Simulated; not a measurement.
# Zone-centre vibrations of AlN

AlN (space group P6₃/mmc, No. 194); a = 3.276 Å and c = 4.101 Å. The modes were computed with LDA by linear response (a plane-wave cutoff of 420 eV and 9 × 9 × 8 k-points), at the computed lattice constants. Each line is drawn with a width of 12 cm⁻¹, chosen for the plot; the lines are those of transverse modes, and the longitudinal ones of polar modes lie higher.

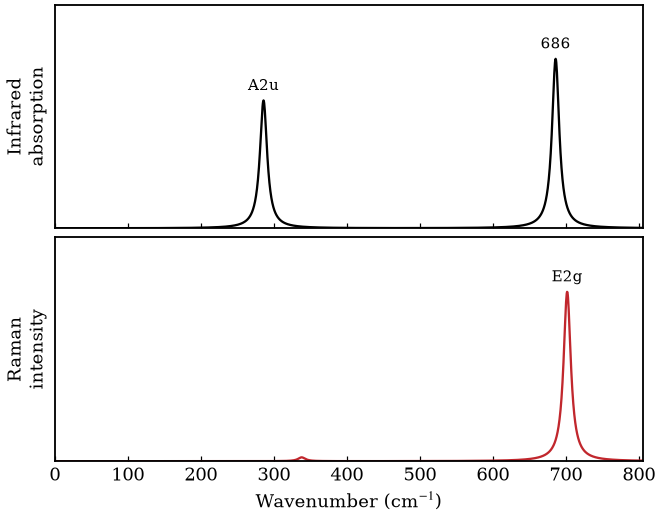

Of the 12 modes at the zone centre three are acoustic. The other 9 lie at six frequencies. The strongest infrared line is the one at 685.9 cm⁻¹. The strongest Raman line is the E2g one at 701.8 cm⁻¹. No mode appears in both spectra, as must be in a crystal with inversion symmetry. The modes at 418 and 688 cm⁻¹ have next to no strength in either spectrum.

| frequency (cm⁻¹) | modes | infrared (strongest = 100) | Raman (strongest = 100) |
| --- | --- | --- | --- |
| 285.8 | 1 | 75 | 0 |
| 338.1 | 2 | 0 | 2.3 |
| 417.6 | 1 | 0 | 0 |
| 685.9 | 2 | 100 | 0 |
| 687.6 | 1 | 0 | 0 |
| 701.8 | 2 | 0 | 100 |

AlN normally takes another structure (P6₃mc).

Measured cost: 90 s on 4 threads of Arm Neoverse V1, shared host (DFPT phonons and Raman tensors, LDA, AlN, 4 atoms, k-mesh 9×9×8, cutoff 420 eV).
